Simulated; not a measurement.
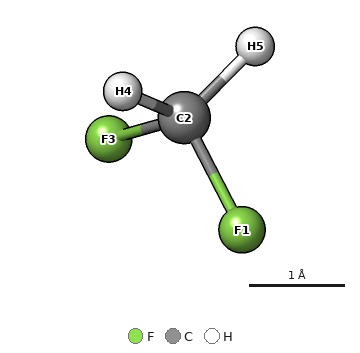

Fig. 1: The starting structure (ball-and-stick view, seen at a tilt; atoms are numbered from 1 in the order of the input). Bond lengths as drawn: C–F 1.35 to 1.38 Å and C–H 1.09 Å.

# Run report: CH2F2, geometry relaxation

The run: geometry relaxation of CH2F2. Method and program: RKS PBE0-D4/def2-TZVP.

Figures and captions count atoms from 1; the log counts them from 0 in places.

### The input
```yaml
crystal:
  periodic: [false, false, false]
  atoms:
    - {symbol: F, position_ang: [-1.067099, -0.441349, 1.075092]}
    - {symbol: C, position_ang: [-0.011327, -0.022188, 1.812768]}
    - {symbol: F, position_ang: [0.951293, 0.374987, 0.902690]}
    - {symbol: H, position_ang: [-0.296780, 0.845918, 2.405625]}
    - {symbol: H, position_ang: [0.389620, -0.854764, 2.389495]}
basis:
  gaussian: {orbitals: def2-TZVP}
hamiltonian: {xc: pbe0, dispersion: d4}
relax: {f_tol: 0.005, max_steps: 200}
```

Launched with:
```bash
dft run in.yaml --threads 4 --pin off --events-out ev --progress --plain --max-ram 9574MiB
```

### The program's output
```
Functional definition: PBE0
  name "PBE0"
  cite "Adamo & Barone, J. Chem. Phys. 110, 6158 (1999) doi:10.1063/1.478522"
  cite "Perdew, Burke & Ernzerhof, Phys. Rev. Lett. 77, 3865 (1996) doi:10.1103/PhysRevLett.77.3865"
  parent pbe
  parameter a = 0.25
  parameter kappa = 0.804
  parameter beta = 0.06672455060314922
  exchange = (1 - a)*pbe_x(kappa = kappa, mu = beta*pi^2/3) + a*exact_x
  correlation = pbe_c(beta = beta)
580 factors; their error is unknown
mean field evaluation 1: about -6498.3768 eV, gradient 2.8e1 eV
mean field evaluation 2: about -6498.1540 eV, gradient 3.3e1 eV
mean field evaluation 4: about -6499.5125 eV, gradient 1.2e0 eV
mean field evaluation 8: about -6499.5317 eV, gradient 3.3e-1 eV
mean field -6499.53183594 eV, -238.8533894301 hartree, gradient 6.0e-5 eV, S^2 0.000000; 0 other end points of the search recorded, 0 dependent functions left out
the calculation of the forces begins
reference -6499.53185206 eV, -238.8533900224 hartree; 13, 13 occupied and 92, 92 virtual orbitals, 580 factors
relax step   1: F+E_penalty+E_count = -6499.56146036 eV  Δ(F+E_penalty+E_count) = +0.000e0 eV  max|allowed force component| = 1.396e0 eV/Å  Δτ_max = 0.0000 Å  (23 SCF iters, accepted)
these checks for a lower state are left out or cut short: starts, cluster_reference, orbital_swaps, neighbouring_geometries, increment
580 factors; their error is unknown
mean field evaluation 16: about -6499.5266 eV, gradient 1.9e0 eV
mean field -6499.55363729 eV, -238.8541906148 hartree, gradient 1.8e-5 eV, S^2 0.000000; 0 other end points of the search recorded, 0 dependent functions left out
the calculation of the forces begins
reference -6499.55365349 eV, -238.8541912101 hartree; 13, 13 occupied and 92, 92 virtual orbitals, 580 factors
relax step   2: F+E_penalty+E_count = -6499.58325496 eV  Δ(F+E_penalty+E_count) = -2.179e-2 eV  max|allowed force component| = 5.888e-1 eV/Å  Δτ_max = 0.0143 Å  (28 SCF iters, accepted)
these checks for a lower state are left out or cut short: starts, cluster_reference, orbital_swaps, neighbouring_geometries, increment
580 factors; their error is unknown
mean field -6499.55934345 eV, -238.8544003123 hartree, gradient 1.8e-5 eV, S^2 0.000000; 0 other end points of the search recorded, 0 dependent functions left out
the calculation of the forces begins
reference -6499.55935975 eV, -238.8544009111 hartree; 13, 13 occupied and 92, 92 virtual orbitals, 580 factors
relax step   3: F+E_penalty+E_count = -6499.58896846 eV  Δ(F+E_penalty+E_count) = -5.714e-3 eV  max|allowed force component| = 5.874e-2 eV/Å  Δτ_max = 0.0096 Å  (29 SCF iters, accepted)
these checks for a lower state are left out or cut short: starts, cluster_reference, orbital_swaps, neighbouring_geometries, increment
580 factors; their error is unknown
mean field evaluation 32: about -6499.5593 eV, gradient 3.2e-1 eV
mean field -6499.55945676 eV, -238.8544044762 hartree, gradient 1.8e-5 eV, S^2 0.000000; 0 other end points of the search recorded, 0 dependent functions left out
the calculation of the forces begins
reference -6499.55947304 eV, -238.8544050746 hartree; 13, 13 occupied and 92, 92 virtual orbitals, 580 factors
relax step   4: F+E_penalty+E_count = -6499.58908005 eV  Δ(F+E_penalty+E_count) = -1.116e-4 eV  max|allowed force component| = 4.308e-2 eV/Å  Δτ_max = 0.0037 Å  (30 SCF iters, accepted)
these checks for a lower state are left out or cut short: starts, cluster_reference, orbital_swaps, neighbouring_geometries, increment
580 factors; their error is unknown
mean field -6499.55954980 eV, -238.8544078955 hartree, gradient 1.8e-5 eV, S^2 0.000000; 0 other end points of the search recorded, 0 dependent functions left out
the calculation of the forces begins
reference -6499.55956609 eV, -238.8544084942 hartree; 13, 13 occupied and 92, 92 virtual orbitals, 580 factors
relax step   5: F+E_penalty+E_count = -6499.58917588 eV  Δ(F+E_penalty+E_count) = -9.583e-5 eV  max|allowed force component| = 2.725e-3 eV/Å  Δτ_max = 0.0018 Å  (29 SCF iters, accepted)
580 factors; their error is unknown
mean field evaluation 64: about -6499.5595 eV, gradient 5.4e-4 eV
```

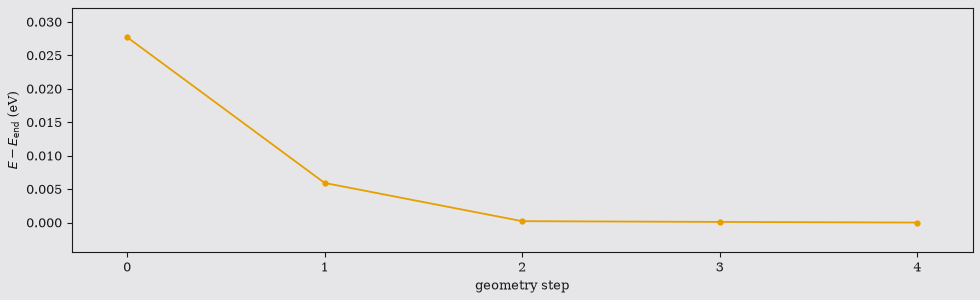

Fig. 2: Progress of the relaxation, step by step (the first geometry is step 0 here and step 1 in the log).

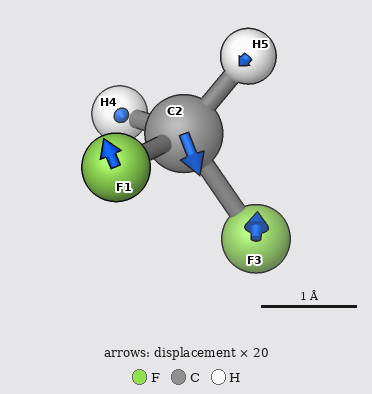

Fig. 3: The starting structure with the displacements as blue arrows, magnified 20 times (ball-and-stick view, seen at an oblique angle). The two geometries are laid on each other by the best rigid fit. The atom that moves furthest after the best rigid fit is C2 (0.024 Å). By element the largest moves are C 0.024 Å, F 0.018 Å, H 0.008 Å. Among the contacts that change: C2–F3 1.383 → 1.351 Å, C2–H4 1.089 → 1.094 Å. Among the angles that change: F1–C2–F3 105.8° → 108.6°. The energy falls by 0.028 eV in 4 geometry steps. Largest force component: 1.4 eV/Å at the start, 0.0027 eV/Å at the end. (Atoms are counted from 1 in the order of the input.)

```
mean field -6499.55954980 eV, -238.8544078955 hartree, gradient 1.8e-5 eV, S^2 0.000000; 1 other end points of the search recorded, 0 dependent functions left out
the calculation of the forces begins
reference -6499.55956609 eV, -238.8544084942 hartree; 13, 13 occupied and 92, 92 virtual orbitals, 580 factors
Total energy: -6499.58919218 eV, -238.8554972327 hartree
Atom 0 at    -1.075031    -0.444673     1.089946 Å, force     0.000741     0.000300    -0.000089 eV/Å
Atom 1 at    -0.001303    -0.017936     1.790859 Å, force     0.000157     0.000036     0.002725 eV/Å
Atom 2 at     0.954027     0.375916     0.919940 Å, force    -0.000771    -0.000312     0.000110 eV/Å
Atom 3 at    -0.297347     0.840372     2.400481 Å, force     0.000864    -0.002310    -0.001394 eV/Å
Atom 4 at     0.385361    -0.851074     2.384444 Å, force    -0.000991     0.002286    -0.001351 eV/Å
Dipole moment:     0.029040     0.008066     0.385531 e Å
```

### Trajectory as extended XYZ (Å, eV, eV/Å), 5 frames, from step=1 to step=5
```
5
Properties=species:S:1:pos:R:3:forces:R:3 step=1 energy=-6499.56146
F    -1.0671   -0.4413    1.0751    0.0160   0.0027   0.4218
C    -0.0113   -0.0222    1.8128    0.5136   0.2206  -1.3964
F     0.9513    0.3750    0.9027   -0.4476  -0.1885   0.8139
H    -0.2968    0.8459    2.4056   -0.0574   0.0227   0.0807
H     0.3896   -0.8548    2.3895   -0.0247  -0.0576   0.0801
5
Properties=species:S:1:pos:R:3:forces:R:3 step=2 energy=-6499.58325
F    -1.0747   -0.4445    1.0865    0.0254   0.0092   0.1196
C    -0.0081   -0.0208    1.7989    0.3717   0.1557  -0.5888
F     0.9576    0.3774    0.9144   -0.3414  -0.1415   0.3872
H    -0.2965    0.8425    2.4010   -0.0386   0.0148   0.0413
H     0.3874   -0.8520    2.3849   -0.0171  -0.0381   0.0408
5
Properties=species:S:1:pos:R:3:forces:R:3 step=3 energy=-6499.58897
F    -1.0747   -0.4446    1.0900   -0.0436  -0.0174  -0.0184
C    -0.0029   -0.0186    1.7912    0.0433   0.0172   0.0301
F     0.9529    0.3754    0.9224    0.0443   0.0184  -0.0587
H    -0.2964    0.8414    2.3990   -0.0219  -0.0094   0.0235
H     0.3868   -0.8512    2.3830   -0.0221  -0.0088   0.0235
5
Properties=species:S:1:pos:R:3:forces:R:3 step=4 energy=-6499.58908
F    -1.0766   -0.4453    1.0905    0.0424   0.0171   0.0024
C    -0.0014   -0.0180    1.7902    0.0006   0.0004  -0.0151
F     0.9556    0.3766    0.9202   -0.0431  -0.0175   0.0109
H    -0.2969    0.8393    2.4004   -0.0078   0.0194   0.0011
H     0.3849   -0.8500    2.3844    0.0079  -0.0194   0.0007
5
Properties=species:S:1:pos:R:3:forces:R:3 step=5 energy=-6499.58918
F    -1.0750   -0.4447    1.0899    0.0007   0.0003  -0.0001
C    -0.0013   -0.0179    1.7909    0.0002   0.0000   0.0027
F     0.9540    0.3759    0.9199   -0.0008  -0.0003   0.0001
H    -0.2973    0.8404    2.4005    0.0009  -0.0023  -0.0014
H     0.3854   -0.8511    2.3844   -0.0010   0.0023  -0.0014
```

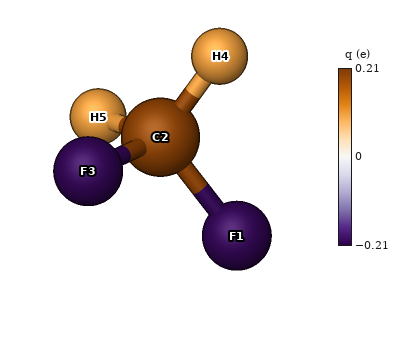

Fig. 4: Mulliken charges, as the colour of each atom (ball-and-stick view, seen at a tilt; atoms are numbered from 1 in the order of the input; Mulliken charges depend strongly on the basis). By element: F −0.20, C +0.19 and H +0.10 e.

### Summary

```tsv
quantity	value
outcome	converged
total energy	−6499.5892 eV
mean-field energy	−6499.5596 eV
dispersion energy	−0.0296 eV
SCF solution under orbital rotations	stable
largest force (length of the vector) at the end	0.003 eV/Å
dipole moment	1.86 D
hardware	4 threads of AMD EPYC, 31 GiB of memory available, shared host
wall time	2.6 s (CPU time 8.8 s)
peak memory	0.48 GiB
```
